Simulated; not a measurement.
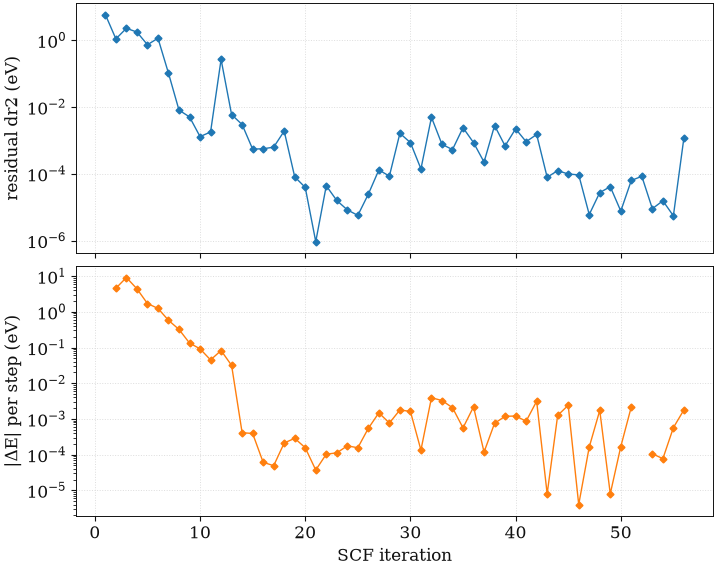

The plot shows the SCF iterations of a calculation: density residual dr2, step-to-step change of the Harris–Foulkes energy. Energy differences below 3 × 10⁻⁶ eV aren't drawn.

The run: Gd (P6_3/mmc, 6 atoms in the cell), by DFT, LDA, PAW, plane waves, scalar-relativistic; cutoff 420 eV, 4×4×3 k-mesh, Fermi–Dirac smearing of 0.05 eV, non-collinear spins.
Setting under test: moments in random directions.

> Did the calculation converge?

It did not finish: the time limit cut it off after 56 iterations. The residual wanders between about 5 × 10⁻⁶ and 1.5 × 10⁻³ over the last 15 steps, with no lasting fall. After iteration 41 the program gave up density mixing and went on by direct minimisation of the free energy. The program keeps the magnetisation out of the quasi-Newton mixer until iteration 10 and then restarts the mixer with it. From the first spectrum the program read the system as a metal and chose the Kerker preconditioner.

> Read the residual at the first and at the last step drawn.

It starts near 6 and ends near 10⁻³ eV.

Cost: the run behind this (6 atoms in its input) was stopped at its time limit after 15 min of wall time on 4 threads of Intel Xeon 6975P-C (Granite Rapids), with a peak memory of 4.7 GiB. The host was shared, so the time is rough. The program was a development build.
